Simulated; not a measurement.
# How the lattice of RbH takes up heat

RbH (space group Fm3̄m, No. 225); a = 5.788 Å. The phonons behind the curve were computed with LDA from force constants that density-functional perturbation theory gave on 4 × 4 × 4 wavevectors (a plane-wave cutoff of 420 eV and 8 × 8 × 8 k-points), at the computed lattice constants.

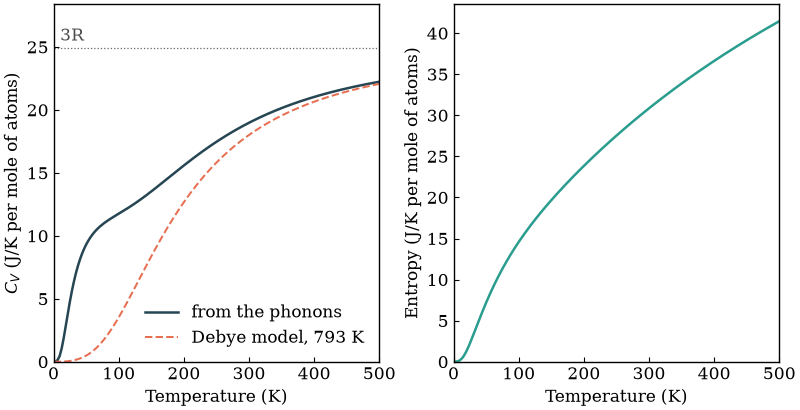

At 300 K the heat capacity is 19.0 J/K per mole of atoms, 76 % of the classical 3R = 24.9. Half of 3R is reached at 122 K. The highest phonon frequency is 760 cm⁻¹, which corresponds to 1093 K: far below that temperature the stiffest modes are hardly excited. The dashed line is a Debye model with 793 K, taken from the second moment of the spectrum. It departs most near 69 K, where it is 9.4 J/K lower than the sum over the computed modes. The vibrational entropy at 300 K is 30.6 J/K per mole of atoms. All of this is harmonic, at constant volume.

Cost of the run (DFPT phonons, LDA, RbH, 2 atoms, k-mesh 8×8×8, cutoff 420 eV, q-mesh 4×4×4): 41 s of wall time on 4 threads of Arm Neoverse V1, shared host.
